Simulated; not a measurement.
# EuNiGe3: single-point calculation

EuNiGe3 (5 atoms in the cell), computed with DFT PBE+U, scalar-relativistic, plane waves, PAW, Ueff = 6 eV on Eu f, spin-polarised.

The structure derives from a Materials Project entry. It belongs to a series of runs on one base structure; here: coarse mesh, to find the state of the open shells. Figures and captions count atoms from 1; the log counts them from 0 in places.

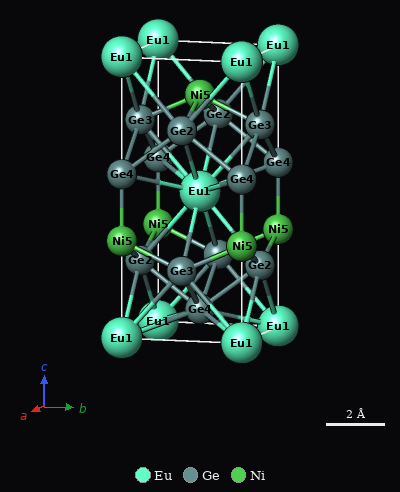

The structure as given in the input (ball-and-stick view of the cell 2 times as large as that of the calculation, set on its symmetry axes, seen at an oblique angle; atoms are numbered from 1 in the order of the input). An atom can appear more than once, as a periodic image.

**Key numbers**

- outcome: converged
- space group (tolerance 0.01 Å): I4mm (107)
- electrons treated: 77
- free energy: −27493.3914 eV
- Fermi energy: 13.239 eV
- gap on the k-point mesh: none (metallic)
- net moment of the cell: 6.91 μB
- integrated absolute moment: 7.22 μB
- pressure: 3.26 GPa
- largest force (length of the vector): 0.122 eV/Å
- hardware: 4 threads of Arm Neoverse V2, 24 GiB of memory available, shared host
- wall time: 20 s (CPU time 76 s)
- peak memory: 0.61 GiB

**Remarks**

DFT+U on an f shell has many self-consistent states, and spin–orbit coupling is left out here.

**The input**
```yaml
crystal:
  lattice:
    - [-2.16576158, 2.16576158, 4.90647987]
    - [2.16576158, -2.16576158, 4.90647987]
    - [2.16576158, 2.16576158, -4.90647987]
  atoms:
    - { symbol: Eu, position: [0.00163299, 0.00163299, 0.0], spin: 7.0 }
    - { symbol: Ge, position: [0.24737291, 0.74737291, 0.5] }
    - { symbol: Ge, position: [0.74737291, 0.24737291, 0.5] }
    - { symbol: Ge, position: [0.58318451, 0.58318451, 0.0] }
    - { symbol: Ni, position: [0.34593768, 0.34593768, 0.0], spin: 0.8 }
basis:
  ecutwfc: 420
  ecutrho_ratio: 4
kpoints:
  mp_grid: { grid: [5, 5, 5] }
hamiltonian:
  xc: pbe
  hubbard: { sites: [{ species: Eu, l: f, u_eff: 6.0 }] }
scf:
  occupations: { method: gaussian, width: 0.05 }
output:
  forces: true
  stress: true
  eigenvalues: true
  populations: true
  hubbard: { sites: [{ species: Eu, l: f }] }
magnetization:
  spin_polarized: true
```

Launch command:
```bash
dft run input.yaml --threads 4 --pin off --max-ram 7168MiB --backend cpu --events-out ev --progress --plain --runs-dir out
```

**The program's output**
```
Eu: projections on atomic orbitals take those of the free atom [Kr 4d10] 4f7 5s2 5p6 5d0 6s2, of charge +0.00 (hamiltonian.pseudopotentials.projection_atoms); the dataset's partial waves leave at most 1.0e-3 of an orbital's norm unspanned inside its sphere
Ge: projections on atomic orbitals take those of the free atom [Ar] 3d10 4s2 4p2, of charge +0.00 (hamiltonian.pseudopotentials.projection_atoms); the dataset's partial waves leave at most 1.2e-6 of an orbital's norm unspanned inside its sphere
Ni: projections on atomic orbitals take those of the free atom [Ne] 3s2 3p6 3d8 4s2, of charge +0.00 (hamiltonian.pseudopotentials.projection_atoms); the dataset's partial waves leave at most 1.6e-6 of an orbital's norm unspanned inside its sphere
Engine: dft, aarch64-unknown-linux-gnu
Pseudopotentials: kind: paw
Pseudopotential: Eu, paw, valence charge 17, recommended cutoff 420 eV (normal), Eu.paw
Pseudopotential: Ge, paw, valence charge 14, recommended cutoff 420 eV (normal), Ge.paw
Pseudopotential: Ni, paw, valence charge 18, recommended cutoff 420 eV (normal), Ni.paw
Functional definition: PBE
  parameter kappa = 0.804
  parameter beta = 0.06672455060314922
  exchange = pbe_x(kappa = kappa, mu = beta*pi^2/3)
  correlation = pbe_c(beta = beta)
Crystal: 5 atoms, lattice volume = 92.056 Å³
Basis set: ecut = 420 eV, 1761 PW (Γ), exchange–correlation on 80×80×80 points (8 copies of the dense FFT grid, shifted against one another)
Bands: 52, of which v1, the nominal top of the filled ones, is band 39 counted from 1 (38 counted from 0)
Symmetry: 8 space group operations
Space group: I4mm (ITA 107), of the structure as read, at distance tolerance 4.5e-5 Å
Magnetic group: BNS 107.227 (UNI 887), of the structure as read, at distance tolerance 4.5e-5 Å
k-points: 18 of 125 (time reversal used)
Non-local potential: Eu, projectors of the file, l = 0: 3, l = 1: 2, l = 2: 2, l = 3: 3
Non-local potential: Ge, projectors of the file, l = 0: 2, l = 1: 2, l = 2: 3, l = 3: 1
Non-local potential: Ni, projectors of the file, l = 0: 3, l = 1: 2, l = 2: 3, l = 3: 1
PAW form: soft (Blöchl's): semilocal exchange-correlation on the pseudo side does not see the compensation charge
PAW one-centre angular grid: Eu, 590 points (default); XC on 64 Gauss nodes
PAW one-centre angular grid: Ge, 590 points (default); XC on 64 Gauss nodes
PAW one-centre angular grid: Ni, 590 points (default); XC on 64 Gauss nodes
Initial density: superposition of atomic densities (chi_scale 0.1, normalization cell)
Starting moments: Σ|m| = 0.8 μB on 1 of 5 sites
Initial wavefunctions: pseudopotential atomic-orbital guess
Functional: x = pbe(κ = 0.804, μ = 0.2195149727645171), c = pbe(β = 0.06672455060314922)
SCF iter   1: F=—  HF=-27493.035036 eV  |F-HF|=—  |Δ(HF+E_count)|=         —  Δρ=8.56e-2 (↑4.04e-2 ↓8.56e-2)  dr2=1.14e1  dr2_m=1.27e0  M=6.901 μB ∫|m|=7.083 μB  β_m=0.30  ethr=3.10e-3  ⟨swp⟩=5.7  Hψ=6350  notcnv=0  defer=13
preconditioner: auto → Kerker (q_TF=auto, 2.648 Å⁻¹)  [metal: Δε(μ)=0.021 eV  Ē_g=18.801 eV  σ=0.050 eV  W_gap=0.23  n_scr=32 (ndim 8)  ℏωp=31.7 eV  f_vac=0.000  D(μ)=2.26/eV (n_scr^D=14)]
spin=Collinear: Kerker preconditioning applied to the charge; magnetization (m = ρ↑ − ρ↓) channel mixes plain (no charge-response kernel on spin).
SCF iter   2: F=—  HF=-27492.742595 eV  |F-HF|=—  |Δ(HF+E_count)|=   2.92e-1  Δρ=5.01e-2 (↑5.01e-2 ↓2.24e-2)  dr2=1.93e0  dr2_m=5.19e-1  M=7.037 μB ∫|m|=7.223 μB  β_m=0.30  ethr=3.10e-3  ⟨swp⟩=2.6  Hψ=4288  notcnv=0
SCF iter   3: F=—  HF=-27492.908328 eV  |F-HF|=—  |Δ(HF+E_count)|=   1.66e-1  Δρ=3.55e-2 (↑2.04e-2 ↓3.55e-2)  dr2=2.13e0  dr2_m=3.72e-1  M=6.992 μB ∫|m|=7.188 μB  β_m=0.26  ethr=2.50e-3  ⟨swp⟩=2.3  Hψ=3224  notcnv=0
SCF iter   4: F=—  HF=-27493.304101 eV  |F-HF|=—  |Δ(HF+E_count)|=   3.96e-1  Δρ=2.16e-2 (↑2.16e-2 ↓7.40e-3)  dr2=4.31e-1  dr2_m=7.41e-2  M=7.045 μB ∫|m|=7.214 μB  β_m=0.43  ethr=2.50e-3  ⟨swp⟩=3.1  Hψ=3505  notcnv=0  defer=2
SCF iter   5: F=—  HF=-27493.375001 eV  |F-HF|=—  |Δ(HF+E_count)|=   7.09e-2  Δρ=5.49e-3 (↑5.49e-3 ↓2.88e-3)  dr2=4.84e-2  dr2_m=4.24e-3  M=6.999 μB ∫|m|=7.188 μB  β_m=0.55  ethr=5.59e-4  ⟨swp⟩=3.5  Hψ=4435  notcnv=0
SCF iter   6: F=—  HF=-27493.380753 eV  |F-HF|=—  |Δ(HF+E_count)|=   5.75e-3  Δρ=2.14e-3 (↑2.14e-3 ↓1.20e-3)  dr2=5.82e-3  dr2_m=1.22e-3  M=6.969 μB ∫|m|=7.189 μB  β_m=0.77  ethr=6.28e-5  ⟨swp⟩=2.8  Hψ=2721  notcnv=0
SCF iter   7: F=—  HF=-27493.390206 eV  |F-HF|=—  |Δ(HF+E_count)|=   9.45e-3  Δρ=2.39e-3 (↑2.39e-3 ↓1.09e-3)  dr2=6.49e-3  dr2_m=1.16e-3  M=6.930 μB ∫|m|=7.203 μB  β_m=0.68  ethr=7.55e-6  ⟨swp⟩=2.8  Hψ=3594  notcnv=0
SCF iter   8: F=—  HF=-27493.391536 eV  |F-HF|=—  |Δ(HF+E_count)|=   1.33e-3  Δρ=1.26e-3 (↑1.26e-3 ↓9.02e-4)  dr2=3.57e-3  dr2_m=2.68e-4  M=6.920 μB ∫|m|=7.209 μB  β_m=0.84  ethr=7.55e-6  ⟨swp⟩=2.5  Hψ=2947  notcnv=0
SCF iter   9: F=—  HF=-27493.391437 eV  |F-HF|=—  |Δ(HF+E_count)|=   9.96e-5  Δρ=3.89e-4 (↑3.89e-4 ↓1.80e-4)  dr2=1.64e-4  dr2_m=2.59e-5  M=6.912 μB ∫|m|=7.217 μB  β_m=0.88  ethr=4.64e-6  ⟨swp⟩=2.8  Hψ=3553  notcnv=0
SCF iter  10: F=—  HF=-27493.391426 eV  |F-HF|=—  |Δ(HF+E_count)|=   1.05e-5  Δρ=2.72e-4 (↑2.72e-4 ↓1.08e-4)  dr2=1.23e-4  dr2_m=1.70e-5  M=6.911 μB ∫|m|=7.219 μB  β_m=0.78  ethr=2.13e-7  ⟨swp⟩=2.0  Hψ=3598  notcnv=0
Initial density: handed on by an earlier stage of this run
Starting moments: Σ|m| = 0.8 μB on 1 of 5 sites; this step starts from the density that it was given
iter 1 solved again at ethr=2.07e-7 eV; its pass at ethr=1.30e-6 eV (dr2=1.60e-4 eV) is discarded
SCF iter   1: F=—  HF=-27493.391466 eV  |F-HF|=—  |Δ(HF+E_count)|=         —  Δρ=4.31e-4 (↑4.31e-4 ↓1.31e-4)  dr2=2.58e-4  dr2_m=4.20e-5  M=6.909 μB ∫|m|=7.218 μB  ethr=2.07e-7  ⟨swp⟩=2.2  Hψ=12877  notcnv=0
iteration 1: the SCF starts in the orbital order of the open f shells that the search before it chose, by its bands or by converging an SCF in each of two, with that order's moments; no other order was found more than 0.2 meV higher (one found slightly lower counts as degenerate)
preconditioner: auto → Kerker (q_TF=auto, 2.648 Å⁻¹)  [metal: Δε(μ)=0.033 eV  Ē_g=19.428 eV  σ=0.050 eV  W_gap=0.35  n_scr=32 (ndim 8)  ℏωp=31.7 eV  f_vac=0.000  D(μ)=2.37/eV (n_scr^D=14)]
spin=Collinear: Kerker preconditioning applied to the charge; magnetization (m = ρ↑ − ρ↓) channel mixes plain (no charge-response kernel on spin).
SCF iter   2: F=—  HF=-27493.391788 eV  |F-HF|=—  |Δ(HF+E_count)|=         —  Δρ=8.62e-4 (↑8.62e-4 ↓3.48e-4)  dr2=1.45e-3  dr2_m=1.01e-4  M=6.912 μB ∫|m|=7.221 μB  β_m=0.30  ethr=2.07e-7  ⟨swp⟩=3.2  Hψ=3779  notcnv=0
Mixer restart at iter 2: flushing history
SCF iter   3: F=—  HF=-27493.391533 eV  |F-HF|=—  |Δ(HF+E_count)|=   2.55e-4  Δρ=4.13e-4 (↑4.13e-4 ↓2.36e-4)  dr2=5.58e-4  dr2_m=1.04e-5  M=6.911 μB ∫|m|=7.222 μB  β_m=0.34  ethr=2.07e-7  ⟨swp⟩=2.3  Hψ=3544  notcnv=0
SCF iter   4: F=—  HF=-27493.391488 eV  |F-HF|=—  |Δ(HF+E_count)|=   4.54e-5  Δρ=3.24e-4 (↑3.09e-4 ↓3.24e-4)  dr2=4.07e-4  dr2_m=2.36e-7  M=6.910 μB ∫|m|=7.221 μB  β_m=0.30  ethr=2.07e-7  ⟨swp⟩=2.0  Hψ=3497  notcnv=0
SCF iter   5: F=—  HF=-27493.391445 eV  |F-HF|=—  |Δ(HF+E_count)|=   4.25e-5  Δρ=1.09e-4 (↑1.09e-4 ↓9.01e-5)  dr2=1.12e-4  dr2_m=9.30e-7  M=6.910 μB ∫|m|=7.221 μB  β_m=0.53  ethr=2.07e-7  ⟨swp⟩=2.0  Hψ=2239  notcnv=0
SCF iter   6: F=—  HF=-27493.391404 eV  |F-HF|=—  |Δ(HF+E_count)|=   4.11e-5  Δρ=5.65e-5 (↑5.65e-5 ↓3.22e-5)  dr2=8.04e-6  dr2_m=7.49e-7  M=6.908 μB ∫|m|=7.222 μB  β_m=0.77  ethr=1.46e-7  ⟨swp⟩=2.0  Hψ=2402  notcnv=0
SCF iter   7: F=—  HF=-27493.391407 eV  |F-HF|=—  |Δ(HF+E_count)|=   3.39e-6  Δρ=1.89e-5 (↑1.89e-5 ↓1.51e-5)  dr2=5.28e-7  dr2_m=8.52e-8  M=6.907 μB ∫|m|=7.222 μB  β_m=0.68  ethr=1.04e-8  ⟨swp⟩=2.1  Hψ=3167  notcnv=0
SCF iter   8: F=—  HF=-27493.391407 eV  |F-HF|=—  |Δ(HF+E_count)|=   2.65e-7  Δρ=1.31e-5 (↑6.39e-6 ↓1.31e-5)  dr2=3.05e-7  dr2_m=2.19e-8  M=6.907 μB ∫|m|=7.222 μB  β_m=0.73  ethr=6.86e-10  ⟨swp⟩=2.0  Hψ=3099  notcnv=0
SCF iter   9: F=-27493.391407 eV  HF=-27493.391407 eV  |F-HF|=6.53e-8  |Δ(HF+E_count)|=   9.27e-9  Δρ=8.25e-6 (↑2.97e-6 ↓8.25e-6)  dr2=8.78e-8  dr2_m=1.01e-8  M=6.907 μB ∫|m|=7.222 μB  ethr=1.30e-10  ⟨swp⟩=3.7  Hψ=7484  notcnv=0
SCF 1 converged in 9 iterations: F = -27493.391407 eV  dr2 = 8.78e-8
  greatest PAW one-centre occupation: 1.001 electrons in one spin orbital (limit 2), on the Ni atom at site 4 (counted from 0), in its partial waves of l = 1
SCF converged after 19 iterations (10 of them in the search for the orbital order of the open f shells)
Magnetization: 6.9069 μB (41.9535 up, 35.0465 down)
Absolute magnetization: 7.2197 μB (∫|ρ↑−ρ↓|, with the PAW one-centre terms)
Spin contamination: 0.1030 ħ² per cell (⟨S²⟩ above its minimum at these occupations)
Per-site moments (μB) at R_I (Å): [(6.8825169265770025, 1.305838797757742), (-0.021142582095426007, 0.9784185668974809), (-0.021142582095426365, 0.9784185668974809), (-0.014363356991082153, 0.9603386063834578), (-0.050757442925106686, 0.9603386063834578)]
Free energy (F): -27493.391407 eV
Harris-Foulkes:  -27493.391407 eV  (|F-HF|=6.53e-8)
Internal energy: -27493.388467 eV  (E = F + TS)
E sigma→0 (E₀):  -27493.389937 eV
Entropy (-TS):   -0.002940 eV (-0.588 meV/atom)
Fermi energy:    13.239167 eV
--- Per-component energies (eV) ---
  E_band       = -600.649968
  E_kinetic    = 974.189419
  E_local      = -12587.109834  (includes V_loc(G=0)·N_el)
  E_nonlocal   = 2365.448493
  E_hartree    = 5432.017250
  E_xc         = -492.228858
  E_vxc        = -510.782635  (∫ρ·V_xc dr)
  E_hubbard    = 0.221106  (on-site DFT+U / exact-exchange correction)
  E_vhub       = -20.433229  (the Hubbard potential's part of the band-sum identity)
  E_paw        = -14077.655802  (= ΣΔE_a)
  E_vpaw       = -1685.980122  (= ΣTr[D̂ρ^β])
  E_aug_tail   = 0.001451  (compensation charges beyond the density's cutoff)
  E_ewald      = -9108.271691
  E_smearing   = -0.002940  (= −TS)
  E_closure    = 0.000000  (closes the sum)
  Σ components = -27493.391407   (vs F -27493.391407, Δ=0.00e0)
--- Forces (eV/Å), atoms counted from 1 ---
  atom   1  Eu     0.00000000     0.00000000    -0.09330916
  atom   2  Ge    -0.00000000    -0.00000000     0.10336498
  atom   3  Ge     0.00000000    -0.00000000     0.10336498
  atom   4  Ge     0.00000000    -0.00000000    -0.12187908
  atom   5  Ni     0.00000000     0.00000000     0.00848281
  max |Σ_I F_I| component: 2.45e-5 eV/Å
--- Stress (GPa, compression-positive) ---
        2.848162      -0.000000      -0.000000
       -0.000000       2.848162      -0.000000
       -0.000000       0.000000       4.075360
  P = ⅓ Tr σ = 3.2572 GPa (32.572 kbar)
--- Band table (eV; the first three rows and the last of 36) ---
  k-point 0 ↑: bands = ["-90.1254", "-50.5565", "-50.5565", "-50.4839", "-27.0163", "-11.3486", "-11.3418", "-11.3208", "-11.3208", "-11.2918", "-11.2366", "-11.2347", "-11.2127", "-11.2070", "-11.2053", "-11.2053", "-11.1667", "-11.1502", "-11.1464", "-11.1464", "-5.9916", "-5.8860", "-5.8860", "1.0469", "6.2825", "6.8974", "9.1060", "9.1060", "9.3280", "10.7535", "11.0391", "11.0413", "11.2084", "11.2084", "11.3350", "11.3350", "11.4341", "11.5246", "11.5800", "11.7683", "11.7683", "13.4897", "13.7844", "13.7844", "14.4924", "16.6189", "17.3758", "17.8972", "17.8972", "18.4543", "18.7770", "18.7770"]
  k-point 1 ↑: bands = ["-90.1254", "-50.5565", "-50.5565", "-50.4839", "-27.0142", "-11.3465", "-11.3215", "-11.3204", "-11.3085", "-11.3030", "-11.2369", "-11.2313", "-11.2266", "-11.2228", "-11.2019", "-11.1927", "-11.1717", "-11.1559", "-11.1503", "-11.1452", "-5.9822", "-5.9346", "-5.9233", "1.6955", "5.6397", "6.1120", "8.4684", "9.7951", "9.9283", "10.7276", "11.0005", "11.1227", "11.1436", "11.2521", "11.2626", "11.3269", "11.3902", "11.5076", "11.5814", "11.7729", "11.7978", "12.0490", "13.3969", "15.0074", "15.5011", "16.1026", "17.2629", "17.8070", "18.2156", "18.6464", "19.0803", "19.7188"]
  k-point 2 ↑: bands = ["-90.1254", "-50.5566", "-50.5566", "-50.4839", "-27.0107", "-11.3367", "-11.3296", "-11.3164", "-11.2993", "-11.2863", "-11.2743", "-11.2516", "-11.2064", "-11.2043", "-11.1962", "-11.1892", "-11.1791", "-11.1576", "-11.1564", "-11.1493", "-5.9975", "-5.9845", "-5.9659", "3.3220", "4.5979", "5.1614", "7.8563", "9.1583", "10.1018", "10.4423", "10.9397", "10.9625", "11.0950", "11.2687", "11.2948", "11.3056", "11.3648", "11.3760", "11.4508", "11.4554", "11.5914", "11.7664", "14.9158", "15.5715", "16.9221", "17.6165", "17.6955", "18.0290", "18.4673", "18.9416", "19.4226", "19.6799"]
  k-point 17 ↓: bands = ["-90.1811", "-50.6139", "-50.6138", "-50.5330", "-23.9002", "-11.3526", "-11.3385", "-11.3268", "-11.3239", "-11.3039", "-11.2390", "-11.2346", "-11.2327", "-11.2247", "-11.2124", "-11.1990", "-11.1732", "-11.1592", "-11.1515", "-11.1478", "-3.8047", "-3.6588", "-3.5697", "2.0795", "4.8746", "5.9935", "9.4172", "9.6527", "10.1650", "10.8454", "10.8461", "11.2096", "11.7468", "13.0957", "14.0103", "14.5369", "14.9783", "15.3198", "15.5810", "15.8834", "16.5132", "16.8635", "18.0519", "18.4733", "19.6930", "20.3576", "21.7875", "21.7913", "22.0437", "22.0848", "22.0976", "22.2108"]
Occupation matrices written to [file]
--- Löwdin populations: 5 sites ---
  site symbol       q [e]    m [muB]
     0     Eu     17.1280     7.0840
     1     Ge     14.0821    -0.0457
     2     Ge     14.0821    -0.0457
     3     Ge     14.0517    -0.0359
     4     Ni     17.4326    -0.0480
  spilling = 0.002902 (of n_electrons = 77.000000)
--- Occupation matrices: 1 shell (run DFT+U table (all-electron-ortho-atomic); ε = 8.05e-4) ---
  Eu0 f_4F: site group C4v (4mm)
  Eu0 f_4F up     Tr n = 6.9421  λ = 0.989 0.989 0.991 0.992 0.994 0.994 0.994  [2× x(x2-3y2) 0.27 E(1.00) | xyz 1.00 B2(1.00) | z(x2-y2) 1.00 B1(1.00) | 3× z3 0.33 E(0.67)]
  Eu0 f_4F dn     Tr n = 0.0164  λ = 0.001 0.001 0.002 0.002 0.003 0.003 0.003  [2× xz2 0.27 E(1.00) | 5× z3 0.20 E(0.40)]
  Tr n, λ and their labels are of the run-group-symmetrised matrices; stabiliser: 8 of 16 elements of G0×{1,Θ} (closed), max defect 2.7e-15 at τ = 1.7e-4
```

**File populations.tsv**
```
# site	symbol	l	j	q_up	q_dn
# orbitals = lowdin
# n_electrons = 77.000000
# spilling = 0.002902
# projection_atom_Eu: [Kr 4d10] 4f7 5s2 5p6 5d0 6s2
# projection_atom_Ge: [Ar] 3d10 4s2 4p2
# projection_atom_Ni: [Ne] 3s2 3p6 3d8 4s2
0	Eu	0_5S	-	0.972132	0.976403
0	Eu	0_6S	-	0.188709	0.170183
0	Eu	1_5P	-	2.986176	2.977906
0	Eu	2_5D	-	1.009794	0.876483
0	Eu	3_4F	-	6.949203	0.021026
1	Ge	0_4S	-	0.717867	0.732421
1	Ge	1_4P	-	1.301710	1.332867
1	Ge	2_3D	-	4.998671	4.998613
2	Ge	0_4S	-	0.717867	0.732421
2	Ge	1_4P	-	1.301710	1.332867
2	Ge	2_3D	-	4.998671	4.998613
3	Ge	0_4S	-	0.692753	0.700513
3	Ge	1_4P	-	1.316756	1.344948
3	Ge	2_3D	-	4.998396	4.998319
4	Ni	0_3S	-	0.993108	0.993033
4	Ni	0_4S	-	0.256090	0.261600
4	Ni	1_3P	-	2.996815	2.996851
4	Ni	2_3D	-	4.446289	4.488786
```

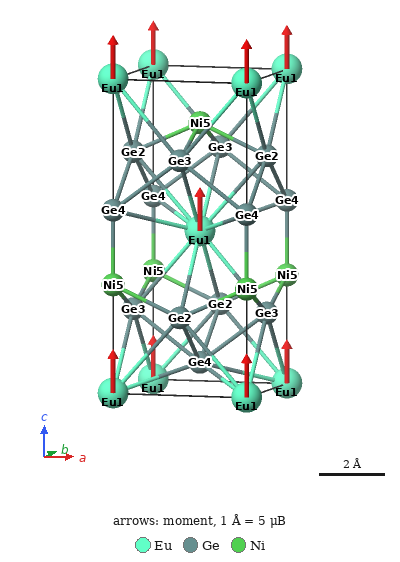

Magnetic moments of the sites as red arrows (ball-and-stick view of the cell 2 times as large as that of the calculation, set on its symmetry axes, seen slightly off an axis; atoms are numbered from 1 in the order of the input); small moments hardly show. The run is collinear, so the axis drawn is arbitrary. Site moments: Eu1 (6.88 μB); Ni5 (−0.05 μB). They are counted near the atoms and needn't add up to the moment of the cell.

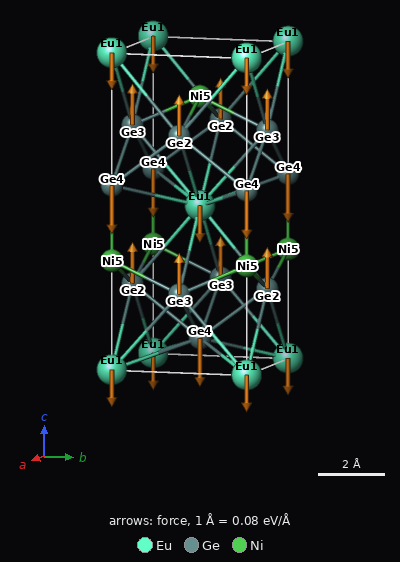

Forces on the atoms as orange arrows (ball-and-stick view of the cell 2 times as large as that of the calculation, set on its symmetry axes, seen slightly off an axis; atoms are numbered from 1 in the order of the input); the smallest are left out. The largest act on Ge4 (0.12 eV/Å); Ge2, Ge3 (0.10 eV/Å); Eu1 (0.09 eV/Å). The geometry is not a stationary point of this energy.
